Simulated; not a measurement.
# CsV2O5: checking a spin model with pencil and paper

Task: from a short table of exchange couplings for CsV2O5, derive the molecular field and what follows from it.

Program: an electronic-structure code. Level of theory: PBEsol with U = 1.92 eV on V d; plane-wave spin-polarised DFT, collinear, default PAW files, exchange couplings from one run's states. Results are calculated unless marked as measured.

In doubt: couplings from runs with rigid moments are approximate, which bears on exchange couplings and what follows from them.

## (1) The starting structure

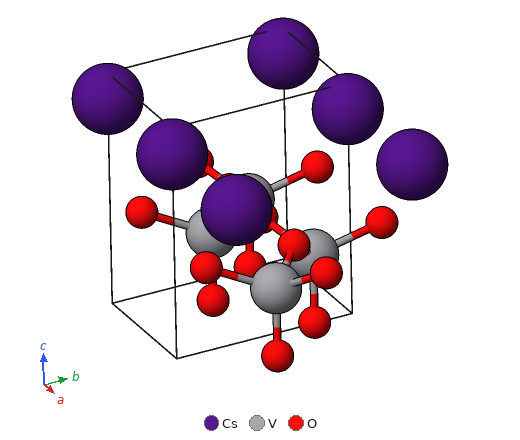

The cell as given, slightly off an axis (caesium purple, vanadium grey, oxygen red). 2×1×1 cells are drawn. Some periodic images of atoms are drawn too.

## (2) The couplings

input.yaml

```yaml
crystal:
  lattice:
    - [5.8897702414, 0.0, 0.0]
    - [-2.9448851207, 5.1006906515, 0.0]
    - [0.0, 0.0, 5.626428]
  atoms:
    - { symbol: Cs, position: [0.0, 0.0, 0.886329] }
    - { symbol: V, position: [0.33333333, 0.66666667, 0.400748], spin: 0.4 }
    - { symbol: V, position: [0.66666667, 0.33333333, 0.400748], spin: 0.4 }
    - { symbol: O, position: [0.5, 0.0, 0.514915] }
    - { symbol: O, position: [0.0, 0.5, 0.514915] }
    - { symbol: O, position: [0.33333333, 0.66666667, 0.107436] }
    - { symbol: O, position: [0.66666667, 0.33333333, 0.107436] }
    - { symbol: O, position: [0.5, 0.5, 0.514915] }
magnetization:
  spin_polarized: true
kpoints:
  mp_grid: { grid: [6, 6, 4] }
  band_path:
    path:
      - [0.0, 0.0, 0.0]
      - [0.5, 0.0, 0.0]
      - [0.3333333333, 0.3333333333, 0.0]
      - [0.0, 0.0, 0.0]
      - [0.0, 0.0, 0.5]
      - [0.5, 0.0, 0.5]
      - [0.3333333333, 0.3333333333, 0.5]
    npoints: 11
hamiltonian:
  xc: pbesol
  hubbard:
    sites: [{ species: V, l: d, u_eff: 1.92, starting_ns: occupation_matrices }]
    projectors: ortho-atomic
scf:
  occupations: { method: fermi_dirac, width: 0.02 }
  lower_state_search: "off"
output:
  write_bands: true
  eigenstates:
    nscf_kmesh: { grid: [6, 6, 6] }
    top_band: c49
    exchange_couplings: { magnetic: [{ species: V }] }
checkpoint:
  read: ground.run
```

Started as:

```
> dft run input.yaml --threads 4 --pin off --max-ram 8192MiB --backend cpu --events-out ev --progress --plain --runs-dir out
```

Numbers of over 12 decimals in the logs are rounded to 6 here.

The log of the run:

```text
[...]
k-point 0 ↑: bands = [... 29 lower, 1.4080, 1.4080, 1.6117, 5.0022, 5.0022, 5.7575, 5.7575, 5.9893, ... 4 higher]
  k-point 1 ↑: bands = [... 29 lower, 1.4009, 1.4009, 1.6122, 4.9839, 4.9839, 5.7734, 5.7734, 5.9753, ... 4 higher]
  k-point 2 ↑: bands = [... 29 lower, 1.3943, 1.3943, 1.6130, 4.9644, 4.9644, 5.7895, 5.7895, 5.9616, ... 4 higher]
  k-point 20 ↓: bands = [... 29 lower, 1.3947, 1.4640, 1.5142, 5.4617, 6.2281, 6.3320, 6.3320, 7.2470, ... 4 higher]
Occupation matrices written to <dir>
[key lines of the parts left out:]
SCF converged after 14 iterations
Magnetization: 1.0000 μB (33.0000 up, 32.0000 down)
Free energy (F): -14162.338816 eV
Fermi energy:    4.930149 eV
```

It took 4.8 min on 4 threads of Arm Neoverse V2, shared host; peak memory 2.5 GiB; 19 min of CPU time.

This run about the ferromagnetic state, at constrained moments, gave the couplings below. The convention is E = −Σ J_ij e_i·e_j over ordered pairs of unit vectors, so every pair counts twice and J > 0 favours parallel moments. The V atoms that carry the moments see the same couplings, so one of them stands for all; s is +1 for neighbours whose moment is parallel in this state and −1 for opposed ones.

| distance (Å) | neighbours z | s | J (meV) |
| --- | --- | --- | --- |
| 3.40 | 3 | +1 | 19.6 |
| 5.63 | 2 | +1 | -0.00836 |
| 5.89 | 6 | +1 | 0.451 |
| 6.57 | 6 | +1 | -0.00066 |
| 6.80 | 3 | +1 | 0.667 |
| 8.15 | 12 | +1 | 0.00269 |
| 8.83 | 6 | +1 | 0.00221 |
| 9.00 | 6 | +1 | -0.543 |

Shells beyond 9.00 Å are left out: from this cut on the running sum stays, over the next shells, within 2.5 % of the sum out to 11.8 Å, so closeness to the program's value is partly built in; the exercise shows the formula.

## (3) The molecular field

In mean field each spin sees h = 2 J₀ m along its own direction, with J₀ = Σ z s J (the 2 comes from counting each pair twice). For classical unit spins m = coth x − 1/x with x = h/k_BT, which is x/3 for small x, so order sets in at k_BT = 2 J₀/3.

| distance (Å) | z × s × J | term (meV) | running J₀ (meV) | 2 J₀/3k_B (K) |
| --- | --- | --- | --- | --- |
| 3.40 | 3 × (+1) × (19.6) | 58.8 | 58.8 | 455 |
| 5.63 | 2 × (+1) × (-0.00836) | -0.0167 | 58.8 | 455 |
| 5.89 | 6 × (+1) × (0.451) | 2.71 | 61.5 | 476 |
| 6.57 | 6 × (+1) × (-0.00066) | -0.00396 | 61.5 | 476 |
| 6.80 | 3 × (+1) × (0.667) | 2.00 | 63.5 | 491 |
| 8.15 | 12 × (+1) × (0.00269) | 0.0323 | 63.5 | 491 |
| 8.83 | 6 × (+1) × (0.00221) | 0.0133 | 63.5 | 492 |
| 9.00 | 6 × (+1) × (-0.543) | -3.26 | 60.3 | 466 |

With k_B = 0.08617 meV/K: T = 2 × 60.27 / (3 × 0.08617) = 466 K. The program, summing all shells, gives 464 K.

## (4) Energies of other orders

The energy of a collinear order is −Σ z s J a spin, with the signs s of that order. Summed by program over every pair out to 11.8 Å, against the free energies of self-consistent runs at a smearing of 0.02 eV (meV a magnetic atom, above «ferro ++»; q in fractions of the reciprocal vectors of the smallest cell):

| typed order | from the couplings | self-consistent | largest moment (μB) |
| --- | --- | --- | --- |
| antiferro q=(0,0,1/2) +−+− | 0.0254 | 0.0224 | 0.41 |
| antiferro q=(0,1/2,1/2) +−+− | 43.7 | 30.4 | 0.34 |
| antiferro q=(0,1/2,0) +−+− | 43.8 | 30.5 | 0.34 |
| antiferro q=(0,1/2,0) +−−+ | 76.8 | 37.6 | 0.29 |

## (5) Results

```
J₀ from the table                     : 60.3 meV
mean-field temperature by hand        : 466 K
mean-field temperature of the program : 464 K
```

What this shows: The table gives J₀ = 60.3 meV and a mean-field temperature of 466 K, 0.53 % from the program's value. Summed by distance, the neighbours at 3.40 Å support the order most, with 58.8 meV. The negative terms, 3 of 8, work against the order and lower J₀ by 3.28 meV together. The couplings miss the energies of the other orders by up to 104 %; leaving out the last 1 Å of pairs moves the sums by up to 0.0128 meV. Mean field leaves out fluctuations and overshoots; the program gave no Tyablikov temperature for this state.

To bear in mind: In sibling runs with other settings (the kind of rotation and the Hubbard U; 1 of 4 at rigid moments) the mean-field temperature, where this order stays the lowest by its couplings, runs from 388 to 478 K; it is not, or not firmly, in 1 (U = 0). This exercise is set only for crystals whose listed pairs give the program's mean-field value within 4 %, so that agreement is no test of the method. Temperatures are for classical spins of fixed length. Moments collapsed or turned in other starts, so a Heisenberg model is a rough guide here. The cell is a computed entry of a database, at its computed volume; whether it is the phase that this substance takes at low temperature was not checked, so the results belong to this structure alone. Left out of this account: 3 Monte Carlo runs that failed a check (kept pairs that miss the full mean field or do not join the spins in all directions, a cold end out of equilibrium, or a doubtful anisotropy). The program's own search for lower states was off in the run that this rests on.

[Logs and program files are shortened in this print: banners, set-up blocks, solver, clock and traceback lines can be left out without a mark of their own.]

[Logs are printed without paths, hosts, clocks, repeated set-up lines and the standing remarks that a program may print on its own settings, such as how far it seeks lower states.]

[Hosts, paths, dates, database ids (printed as entryN), source tags and the programs' standing remarks are cut or masked in the printed files.]

[Where a cell is said to come from a database of computed structures, the database is the Materials Project.]
